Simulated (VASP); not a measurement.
# Cu₂O: electron bands by PBEsol and TB-mBJ

Cuprite (Cu₂O), cubic, space group Pn3̄m (No. 224), a = 4.233 Å. The same cell and path were run with PBEsol and TB-mBJ in VASP. Each set has its zero at its own valence-band top.

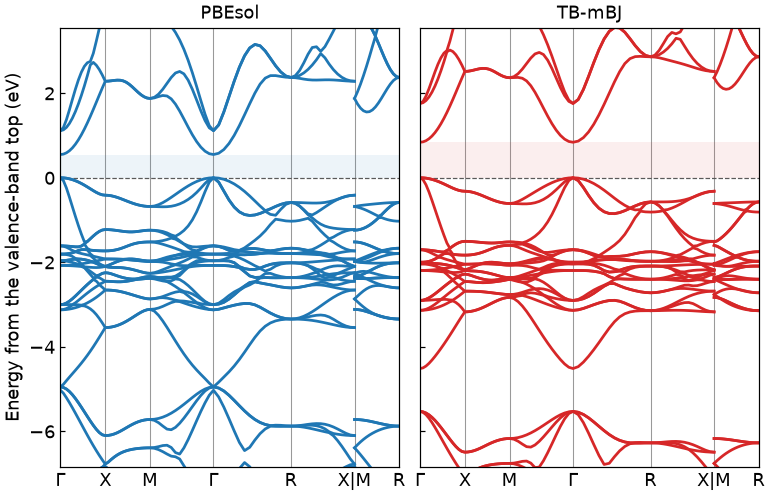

| functional | gap on the path (eV) | smallest vertical gap (eV) | valence top | conduction bottom |
| --- | --- | --- | --- | --- |
| PBEsol | 0.55 | 0.55 | Γ | Γ |
| TB-mBJ | 0.84 | 0.84 | Γ | Γ |

TB-mBJ gives the widest gap on this path, 0.84 eV, and PBEsol the narrowest, 0.55 eV: 0.29 eV apart. Both band edges stay at the same points.

Values given without a source come from calculations.

Wall times of the underlying runs (VASP, SCF and bands, Cu2O, 6 atoms, k-mesh 5×5×5, cutoff 520 eV), all on 4 MPI ranks of Intel Xeon 6975P-C (Granite Rapids), shared host:

| level | wall time |
| --- | --- |
| PBEsol | 23 s |
| TB-mBJ | 48 s |
